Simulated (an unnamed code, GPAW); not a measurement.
## Muon sites in CsCdCl3

Aim: the sites at which an implanted muon comes to rest in CsCdCl3, and what a muon-spin experiment would see there. The muon is a hydrogen atom in the runs.

Main program and level: unnamed code; DFT, PBE, plane-wave PAW, PAW set soft_1, spin-polarised where the cell is neutral, scalar-relativistic.

The database entry behind the starting cell is an old determination (1928), so it need not match the best structure at ambient conditions.

## Step 1: The starting structure

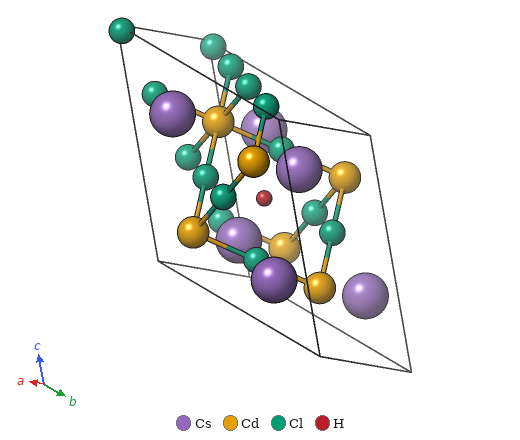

Start, viewed from a free direction; caesium purple, cadmium orange, chlorine teal, hydrogen red. Some periodic images of atoms are drawn too.

The cell holds 21 atoms: 4 Cs, 4 Cd, 12 Cl and 1 H. Its edges and angles: a = 9.007 Å, b = 9.007 Å, c = 9.007 Å, α = 109.5°, β = 70.5°, γ = 70.5°. It derives from CsCdCl3. Nearest the centre at fractional (-0.001, 0.224, 0.267): H21 at 0.00 Å, Cl11 at 2.38 Å, Cl14 at 2.39 Å, Cs4 at 2.57 Å, Cs3 at 2.67 Å, Cl15 at 2.83 Å, Cl9 at 2.84 Å, Cd6 at 3.36 Å. The cell carries charge +1.

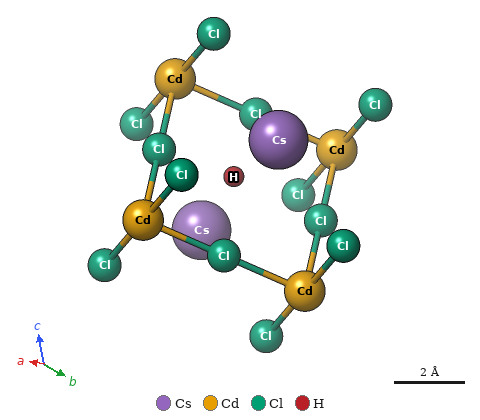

The atoms within 5 Å of the centre.

## Step 2: Start at (-0.001, 0.224, 0.267), cell charge +1

The muon is put into a void, 2.38 Å from the nearest atom. The cell has one electron fewer, as for a bare positive muon.

input.yaml

```yaml
crystal:
  lattice:
    - [-5.2, -5.2, -5.2]
    - [-5.2, -5.2, 5.2]
    - [-5.2, 5.2, -5.2]
  atoms:
    - { symbol: Cs, position: [0.5, 0.5, 0.0] }
    - { symbol: Cs, position: [0.5, 0.0, 0.5] }
    - { symbol: Cs, position: [0.0, 0.5, 0.5] }
    - { symbol: Cs, position: [0.0, 0.0, 0.0] }
    - { symbol: Cd, position: [0.0, 0.5, 0.0] }
    - { symbol: Cd, position: [0.0, 0.0, 0.5] }
    - { symbol: Cd, position: [0.5, 0.5, 0.5] }
    - { symbol: Cd, position: [0.5, 0.0, 0.0] }
    - { symbol: Cl, position: [0.25, 0.25, 0.0] }
    - { symbol: Cl, position: [0.25, 0.75, 0.5] }
    - { symbol: Cl, position: [0.75, 0.25, 0.5] }
    - { symbol: Cl, position: [0.75, 0.75, 0.0] }
    - { symbol: Cl, position: [0.25, 0.5, 0.75] }
    - { symbol: Cl, position: [0.25, 0.0, 0.25] }
    - { symbol: Cl, position: [0.75, 0.5, 0.25] }
    - { symbol: Cl, position: [0.75, 0.0, 0.75] }
    - { symbol: Cl, position: [0.0, 0.75, 0.25] }
    - { symbol: Cl, position: [0.0, 0.25, 0.75] }
    - { symbol: Cl, position: [0.5, 0.75, 0.75] }
    - { symbol: Cl, position: [0.5, 0.25, 0.25] }
    - { symbol: H, position: [-0.00096, 0.22404, 0.26731] }
total_charge: 1
kpoints:
  mp_grid: { grid: [2, 2, 2] }
scf:
  lower_state_search: "off"
  occupations: { method: fermi_dirac, width: 0.02 }
hamiltonian:
  xc: pbe
  pseudopotentials: { kind: paw, paw: { folder: soft_1 } }
output:
  forces: true
# [... lines on directions and stored grids left out ...]
relax:
  f_tol: 0.03
  max_steps: 35
```

Command:

```bash
$ dft run input.yaml --threads 4 --pin off --max-ram 8192MiB --backend cpu --events-out ev --progress --plain --runs-dir out
```

Numbers of over 12 decimals in the logs are rounded to 6 here.

The program printed:

```text
Engine: dft, aarch64-unknown-linux-gnu
Pseudopotentials: kind: paw
Pseudopotential: Cs, paw, valence charge 9, recommended cutoff 420 eV (normal), soft_1/Cs.paw
Pseudopotential: Cd, paw, valence charge 20, recommended cutoff 420 eV (normal), soft_1/Cd.paw
Pseudopotential: Cl, paw, valence charge 7, recommended cutoff 420 eV (normal), soft_1/Cl.paw
Pseudopotential: H, paw, valence charge 1, recommended cutoff 420 eV (normal), soft_1/H.paw
Functional definition: PBE
  parameter kappa = 0.804
  parameter beta = 0.066725
  exchange = pbe_x(kappa = kappa, mu = beta*pi^2/3)
  correlation = pbe_c(beta = beta)
Crystal: 21 atoms, lattice volume = 562.432 Å³
Basis set: ecut = 420 eV, 11033 PW (Γ), exchange–correlation on 128×128×128 points (8 copies of the dense FFT grid, shifted against one another)
Bands: 121, of which v1, the nominal top of the filled ones, is band 100 counted from 1 (99 counted from 0)
Symmetry: 1 space group operations
Space group: P1 (ITA 1), of the structure as read, at distance tolerance 8.3e-5 Å
k-points: 8
Non-local potential: Cs, projectors of the file, l = 0: 3, l = 1: 2, l = 2: 2, l = 3: 2
Non-local potential: Cd, projectors of the file, l = 0: 3, l = 1: 2, l = 2: 2, l = 3: 1
Non-local potential: Cl, projectors of the file, l = 0: 2, l = 1: 2, l = 2: 1
Non-local potential: H, projectors of the file, l = 0: 2, l = 1: 1
PAW form: soft (Blöchl's): semilocal exchange-correlation on the pseudo side does not see the compensation charge
PAW one-centre angular grid: Cs, 194 points (default); XC on 64 Gauss nodes
PAW one-centre angular grid: Cd, 590 points (default); XC on 64 Gauss nodes
PAW one-centre angular grid: Cl, 110 points (default); XC on 64 Gauss nodes
PAW one-centre angular grid: H, 110 points (default); XC on 64 Gauss nodes
Initial density: superposition of atomic densities (chi_scale 0.1, normalization cell, long waves kept (reshape's long-wave potential 0.00 eV rms))
Initial wavefunctions: pseudopotential atomic-orbital guess
Functional: x = pbe(κ = 0.804, μ = 0.219515), c = pbe(β = 0.066725)
SCF iter   1: F=—  HF=-68713.387129 eV  |F-HF|=—  |Δ(HF+E_count)|=         —  Δρ=6.18e-2  dr2=2.52e1  ethr=3.10e-3  ⟨swp⟩=9.0  Hψ=4444  notcnv=0  defer=27
preconditioner: auto → Resta (q_TF=auto, 2.296 Å⁻¹)  ε∞=3.7  [insulator: Δε(μ)=0.929 eV  Ē_g=12.148 eV  σ=0.020 eV  W_gap=1.00  n_scr=134 (ndim 8)  ℏωp=19.8 eV  f_vac=0.011  D(μ)=0.00/eV (n_scr^D=0)  ε∞_Penn≈3.7]
SCF iter   2: F=—  HF=-68704.329472 eV  |F-HF|=—  |Δ(HF+E_count)|=    9.06e0  Δρ=1.65e-2  dr2=2.77e0  ethr=3.10e-3  ⟨swp⟩=3.0  Hψ=2004  notcnv=0  defer=126
SCF iter   3: F=—  HF=-68703.303289 eV  |F-HF|=—  |Δ(HF+E_count)|=    1.03e0  Δρ=6.67e-3  dr2=5.78e-1  ethr=1.39e-3  ⟨swp⟩=3.0  Hψ=1518  notcnv=0  defer=126
[...]
NSCF: frozen V_eff on 8 k-points
[...]
SCF converged after 6 iterations
Free energy (F): -68705.846282 eV
Harris-Foulkes:  -68705.846282 eV  (|F-HF|=2.46e-9)
Internal energy: -68705.846282 eV  (E = F + TS)
E sigma→0 (E₀):  -68705.846282 eV
Fermi energy:    4.975026 eV
[...]
--- Forces (eV/Å), atoms counted from 1 ---
  atom   1  Cs     0.00024430     0.00438252    -0.00444294
  atom   2  Cs    -0.00019139     0.00435631    -0.00449291
  atom   3  Cs    -0.00349866     0.00107373    -0.00106059
  atom   4  Cs     0.00327220     0.00107702    -0.00110300
  atom   5  Cd    -0.00009524     0.00434187    -0.00460269
  atom   6  Cd     0.00002087     0.00738502    -0.00679027
  atom   7  Cd     0.00004659     0.00069001     0.01124756
  atom   8  Cd     0.00004095    -0.01245838    -0.00020127
[...]
atom  18  Cl    -0.00243538    -0.00365495     0.00346354
  atom  19  Cl    -0.00010159    -0.00113159     0.00136661
  atom  20  Cl    -0.00003408    -0.00115954     0.00135068
  atom  21  H      0.00008686    -0.00764615     0.00751219
  max |Σ_I F_I| component: 9.46e-5 eV/Å
--- Band table (eV; the first three rows and the last of 8) ---
  k-point 0: bands = [... 96 lower, 3.7367, 3.7436, 3.8661, 4.1163, 5.8337, 9.0066, 9.7639, 10.0818, ... 17 higher]
  k-point 1: bands = [... 96 lower, 3.5219, 3.6000, 3.6448, 3.7110, 7.6180, 7.7020, 8.7045, 9.3956, ... 17 higher]
  k-point 2: bands = [... 96 lower, 3.5216, 3.6001, 3.6450, 3.7106, 7.6179, 7.7016, 8.7053, 9.3959, ... 17 higher]
  k-point 7: bands = [... 96 lower, 3.7580, 3.7684, 3.7697, 3.9466, 8.1078, 8.2874, 8.4289, 9.4828, ... 17 higher]
--- Relaxed structure (9 steps of the walk, 9 accepted, 0 SCFs on fresh bases) ---
  F+E_penalty+E_count = -68705.84628232 eV   max|allowed force component| = 1.246e-2 eV/Å
  atoms:
    - { symbol: Cs, position: [0.499914, 0.500767, -0.00099168] }
    - { symbol: Cs, position: [0.499940, 0.000654164, 0.498894] }
    - { symbol: Cs, position: [-2.106690675553885e-5, 0.527326, 0.507604] }
    - { symbol: Cs, position: [-2.406878694409531e-5, -0.00805179, -0.027792] }
    - { symbol: Cd, position: [-2.8581330046906217e-5, 0.503322, -0.00375268] }
    - { symbol: Cd, position: [-5.525979547033044e-5, -0.015526, 0.515148] }
    - { symbol: Cd, position: [0.503109, 0.502079, 0.494359] }
    - { symbol: Cd, position: [0.496750, 0.00522036, -0.00242476] }
    - { symbol: Cl, position: [0.244701, 0.252944, 0.001801] }
    - { symbol: Cl, position: [0.270087, 0.748417, 0.481161] }
    - { symbol: Cl, position: [0.791164, 0.242264, 0.465999] }
    - { symbol: Cl, position: [0.737402, 0.756662, 0.00556098] }
    - { symbol: Cl, position: [0.262744, 0.493902, 0.742979] }
    - { symbol: Cl, position: [0.208841, 0.033388, 0.257203] }
    - { symbol: Cl, position: [0.755133, 0.497767, 0.246548] }
    - { symbol: Cl, position: [0.729657, 0.018708, 0.751298] }
    - { symbol: Cl, position: [-8.069162660667706e-5, 0.760338, 0.244975] }
    - { symbol: Cl, position: [-8.24848835623837e-5, 0.254752, 0.739200] }
    - { symbol: Cl, position: [0.500113, 0.745569, 0.753845] }
    - { symbol: Cl, position: [0.499932, 0.245677, 0.253953] }
    - { symbol: H, position: [-0.000154618, 0.157862, 0.341743] }
```

Elapsed: 79 s, on 4 threads of Arm Neoverse V1, shared host; peak memory 1.8 GiB.

Relaxation path:

| step | energy less that of the first step (eV) | largest force component (eV/Å) |
| --- | --- | --- |
| 1 | 0.0000 | 1.1351 |
| 2 | -0.9508 | 1.4129 |
| 3 | -1.8066 | 1.5463 |
| 4 | -2.3614 | 1.0889 |
| 5 | -2.6372 | 0.3684 |
| 6 | -2.6841 | 0.4191 |
| 7 | -2.7459 | 0.1771 |
| 8 | -2.7559 | 0.0701 |
| 9 | -2.7582 | 0.0125 |

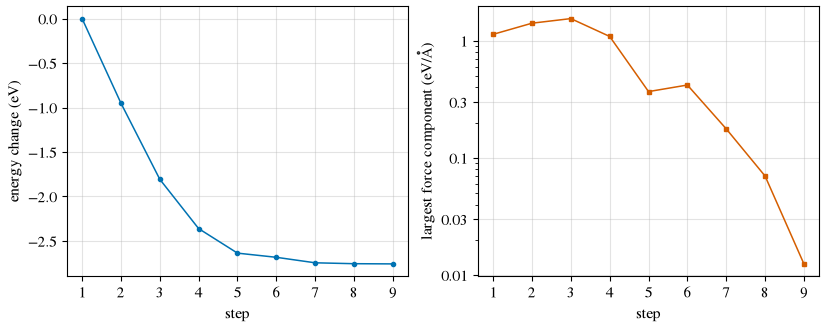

Energy and largest force along the relaxation.

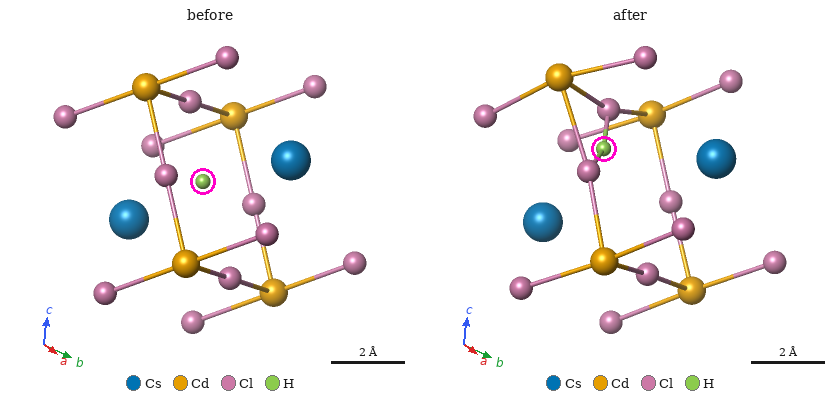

Before and after: the atoms that start within 5 Å of the centre. H21, which moves most, is ringed if it is among them.

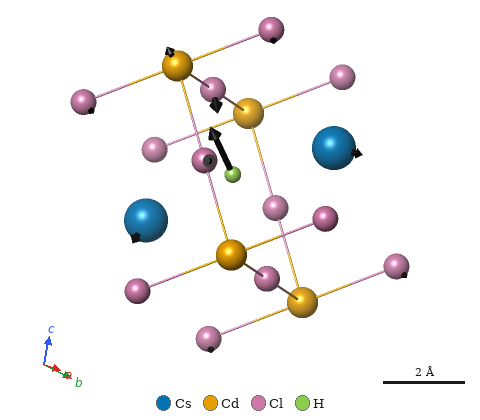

Displacements in the relaxation near the centre, exaggerated; the longest in the cell stands for 1.04 Å.

The atoms that moved most (Å):

```
atom      dx      dy      dz  length
 H21  -0.047   0.727  -0.735   1.035
Cl11   0.003  -0.351  -0.077   0.359
Cl14   0.003   0.078   0.350   0.359
 Cs4   0.187  -0.103   0.103   0.236
 Cs3  -0.182  -0.102   0.103   0.232
 Cd6   0.002   0.160  -0.159   0.226
Cl16   0.002   0.015   0.196   0.197
Cl10   0.002  -0.194  -0.015   0.195
```

The relaxed structure:

```xyz
21
Lattice="-5.2000 -5.2000 -5.2000 -5.2000 -5.2000 5.2000 -5.2000 5.2000 -5.2000" Properties=species:S:1:pos:R:3 pbc="T T T"
Cs   -5.1984   -5.2087    0.0096
Cs   -5.1973   -0.0088   -5.1905
Cs   -5.3815   -0.1024    0.1027
Cs    0.1865   -0.1025    0.1028
Cd   -2.5976   -2.6366    2.6369
Cd   -2.5977    2.7598   -2.7592
Cd   -7.7976   -2.6563   -2.5760
Cd   -2.5976   -2.6229   -2.5433
Cl   -2.5971   -2.5784    0.0335
Cl   -7.7983   -2.7942   -0.0147
Cl   -7.7970   -2.9506   -5.2775
Cl   -7.7980   -7.7402    0.0712
Cl   -7.7981   -0.0711   -2.6615
Cl   -2.5970    0.0779   -2.2498
Cl   -7.7971   -5.2330   -2.6203
Cl   -7.7982    0.0153   -7.6037
Cl   -5.2272   -2.6795    2.6803
Cl   -5.1681    2.5196   -2.5187
Cl  -10.3975   -2.5575   -2.6436
Cl   -5.1977   -2.5566   -2.6427
H    -2.5971    0.9570   -0.9554
```

Nearest to the muon at the end: Cl 1.56 Å, Cl 1.56 Å, Cd 2.55 Å, Cs 3.16 Å, Cs 3.16 Å, Cl 3.39 Å. The second moment of the nuclear dipoles gives a zero-field width Δ of 0.144 μs⁻¹.

(Part 1 of 3 ends here.)

[Logs are printed without paths, hosts, clocks, repeated set-up lines and the standing remarks that a program may print on its own settings, such as how far it seeks lower states.]

[Hosts, paths, dates, database ids (printed as entryN), source tags and the programs' standing remarks are cut or masked in the printed files.]
